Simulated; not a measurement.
# A ladder of settings on generalised stacking fault on (110) of BePd (80 atoms), part 3 of 3

Aim: see how far forces, energy and pressure of generalised stacking fault on (110) of BePd (80 atoms) move when the settings change, and what each change costs. A setting counts as converged where the r.m.s. difference of forces stays under 1 % of the r.m.s. force.

Kohn-Sham DFT, PBE, PAW (set soft_2), plane waves.

The cell: 40 Be and 40 Pd. The cell is under 6 Å thick along one periodic direction. The host structure and its lattice constant were typed by rule, without a check against the phase diagram.

So far. Step 7 (Cutoff 200 eV): Forces differ from the reference by 98 meV/Å r.m.s., 32 % of their size, far over a tolerance of 1 %; the energy by +6107 meV/atom and the pressure by -0.25 GPa. The setting is coarser than the default on purpose.

**9. The reference in detail (continued)**

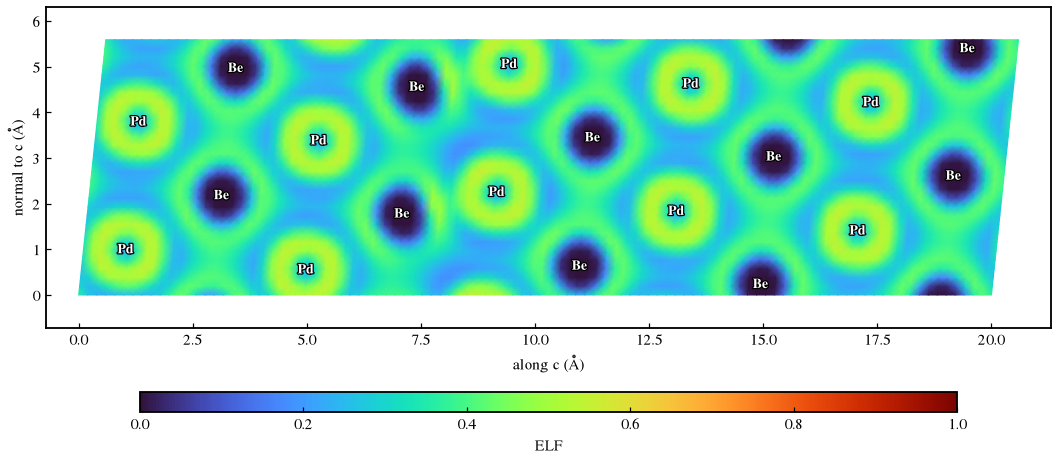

ELF in the ca plane at fractional y = 0.000, with atoms of Be and Pd within 0.2 Å of it. It is the smooth field of the valence electrons, not physical close to the nuclei. The map starts off the cell's origin, so that atoms lie inside it.

Forces differ by site in this geometry: Be atoms with 13 neighbours bear 1.4 eV/Å on average, against 0.095 eV/Å for those with 14.

**10. Local order**

Bonds and neighbours are counted at the geometry of the runs.

Density 8.61 g/cm³, 11.13 Å³ an atom.

g(r), total and by pair (bins of 0.2 Å):

```
r (Å)  total  Be-Be  Be-Pd  Pd-Pd
 2.00   0.05   0.00   0.10   0.00
 2.20   0.15   0.00   0.29   0.00
 2.40   5.67   0.00  11.39   0.00
 2.60   0.00   0.00   0.00   0.00
 2.80   3.26   6.42   0.08   6.47
 3.00   0.18   0.26   0.13   0.21
 3.20   0.00   0.00   0.00   0.00
 3.40   0.04   0.07   0.00   0.07
 3.60   0.11   0.21   0.00   0.21
 3.80   0.00   0.00   0.00   0.00
 4.00   3.19   6.28   0.11   6.28
 4.20   0.00   0.00   0.00   0.00
 4.40   0.17   0.13   0.19   0.18
 4.60   4.56   0.22   8.94   0.17
 4.80   1.33   2.62   0.05   2.63
 5.00   0.24   0.07   0.41   0.06
 5.20   0.01   0.00   0.01   0.02
 5.40   0.09   0.12   0.05   0.11
 5.60   1.05   1.76   0.33   1.79
 5.80   0.01   0.03   0.00   0.00
 6.00   0.19   0.20   0.19   0.20
 6.20   4.18   3.50   4.78   3.70
 6.40   0.72   1.43   0.13   1.23
 6.60   0.38   0.48   0.28   0.48
 6.80   1.49   2.94   0.01   3.01
 7.00   0.47   0.87   0.10   0.81
 7.20   0.91   0.27   1.55   0.27
 7.40   1.82   0.17   3.45   0.19
```

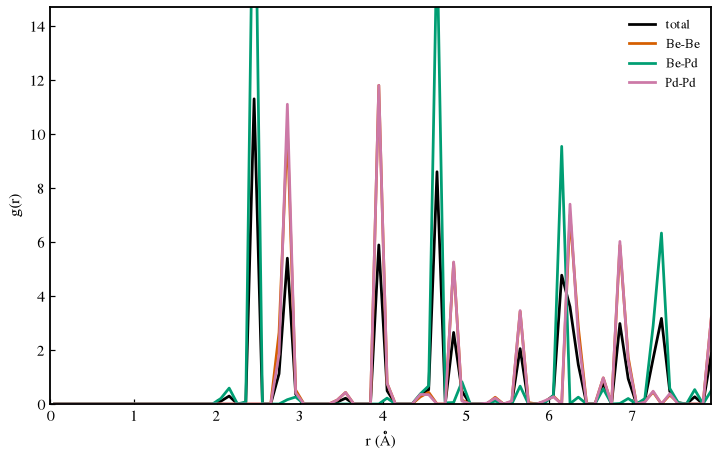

Pair distribution functions, with peaks cut at 14.

Bonds by pair of elements; cutoffs follow the first minimum of g(r), held within bounds set by covalent radii, and pairs that aren't listed don't count as bonded (cutoffs were set anew for this text, so counts can differ from the run's own analysis):

```
pair A-B  cutoff (Å)  bonds  mean length (Å)  spread (Å)  shortest (Å)  B about A  A about B
   Be-Be        2.98    120             2.82       0.027          2.77          6          6
   Be-Pd        2.72    312             2.43       0.053          2.08        7.8        7.8
   Pd-Pd        3.16    120             2.82       0.025          2.78          6          6
```

How many atoms have how many bonded neighbours:

```
element  mean  13  14
     Be  13.8   8  32
     Pd  13.8   8  32
```

By these cutoffs 80 % of Be atoms have 14 and 80 % of Pd atoms have 14 bonded neighbours.

The surroundings of Be9, picked at random, nearest first, numbered as they follow in the input and with coordinates relative to it.

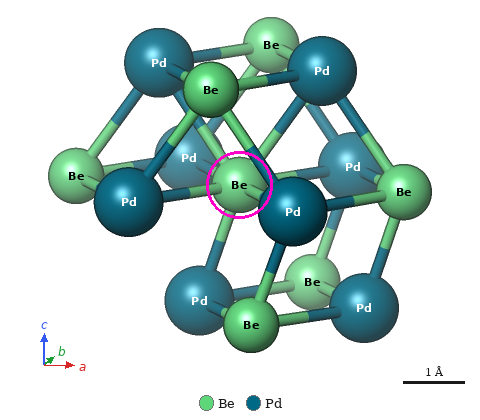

The atoms of the table, within 2.9 Å (arrows a, b, c point along x, y, z); some may hide others; the central atom is ringed.

```csv
atom,x,y,z,distance (Å),bonds,Fx,Fy,Fz (eV/Å)
Be9,0.00,0.00,0.00,0.00,13,0.68,0.05,1.27
Pd74,-0.69,0.00,-1.99,2.11,13,-0.44,0.08,-0.60
Pd4,-1.39,-1.99,0.01,2.42,13,0.49,0.05,0.58
Pd12,-1.39,0.03,2.00,2.43,14,-0.06,-0.20,-0.01
Pd8,-1.38,2.01,0.01,2.44,13,0.47,-0.17,0.45
Pd2,1.43,-1.98,-0.01,2.45,13,0.60,-0.03,0.93
Pd10,1.42,0.00,2.00,2.45,14,0.06,0.11,-0.04
Pd6,1.43,2.01,0.00,2.47,13,0.60,-0.16,0.81
Be11,-2.80,-0.01,0.02,2.80,13,0.63,0.11,1.16
Be13,0.03,-1.98,1.98,2.81,14,0.10,0.00,0.07
Be21,0.03,2.00,2.00,2.82,14,0.09,0.00,0.02
Be11,2.83,-0.01,0.02,2.83,13,0.63,0.11,1.16
Be3,0.72,-2.00,-1.96,2.89,13,-0.71,0.10,-1.48
Be7,0.74,1.99,-1.98,2.91,13,-0.68,-0.04,-1.32
Pd76,2.14,0.01,-1.98,2.92,13,-0.61,0.02,-0.62
```

The column of bonds counts only the pairs Be-Be within 2.98 Å, Be-Pd within 2.72 Å, Pd-Pd within 3.16 Å; other neighbours, such as metal atoms beside each other in a compound, aren't counted, and periodic images can show an atom twice.

**11. What came out**

```yaml
free_energy_per_atom: -3533.3534 eV/atom
density: 8.611 g/cm³
pressure: 4.203 GPa
r_m_s_force_component: 0.3073 eV/Å
wall_time_of_the_6_dft_runs: 12 min
```

**Reading.** No finished run tests a higher cutoff or a denser k-mesh on its own, so convergence there is open, and in a cell without a clear gap sampling can be the largest error. Of the numerical variants, support functions low (0.20 %) and cutoff 350 eV (0.26 %) stay within 1 % of the reference; cutoff 200 eV (32 %) and Γ point alone (58 %) lie over 1 %. The change to functional RPBE moves the forces by 6.7 meV/Å r.m.s. (2.2 %). At 80 atoms the run with support functions low takes roughly 1.4 times the time of plane waves (whose run also made extra analyses, so the like-for-like ratio is larger), in 14 SCF cycles against 9. Differences between support functions and plane waves include what basis error the plane-wave run still has.

32 levels are partly filled, by over 2 % (on the run's k-points), as in a metal. Forces differ by site in this geometry: Be atoms with 13 neighbours bear 1.4 eV/Å on average, against 0.095 eV/Å for those with 14. Counting bonds as in the table, 80 % of Be atoms have 14 and 80 % of Pd atoms have 14 bonded neighbours.

What to keep in mind: The geometry was built by rule, was displaced at random and isn't relaxed at this level: its force components are 0.31 eV/Å r.m.s. The stress is far from hydrostatic: its diagonal is 4.4, 2.6, 5.6 GPa, compression counted positive. The pressure of 4.2 GPa means that a free cell would grow at this level.

Wall times in the study that this comes from, which may hold more runs than are used here (BePd, 80 atoms), all on 4 threads of Intel Xeon Platinum 8259CL at 2.50GHz (Skylake/Cascade Lake), shared host:

| run | level | k-mesh | cutoff | wall time |
| --- | --- | --- | --- | --- |
| SCF and DOS | PBE | 4×3×1 | 420 eV | 2.7 min |
| SCF | PBE, low-accuracy support functions | 4×3×1 | 420 eV | 3.8 min |
| SCF and DOS | RPBE | 4×3×1 | 420 eV | 2.4 min |
| SCF and DOS (altered settings) | PBE | 1×1×1 | 420 eV | 12 s |
| SCF and DOS | PBE | 4×3×1 | 350 eV | 1.9 min |
| SCF and DOS (altered settings) | PBE | 4×3×1 | 200 eV | 68 s |

[Logs are printed without paths, hosts, clocks, repeated set-up lines and the standing remarks that a program may print on its own settings, such as how far it seeks lower states.]

[Hosts, paths, dates, database ids (printed as entryN), source tags and the programs' standing remarks are cut or masked in the printed files.]
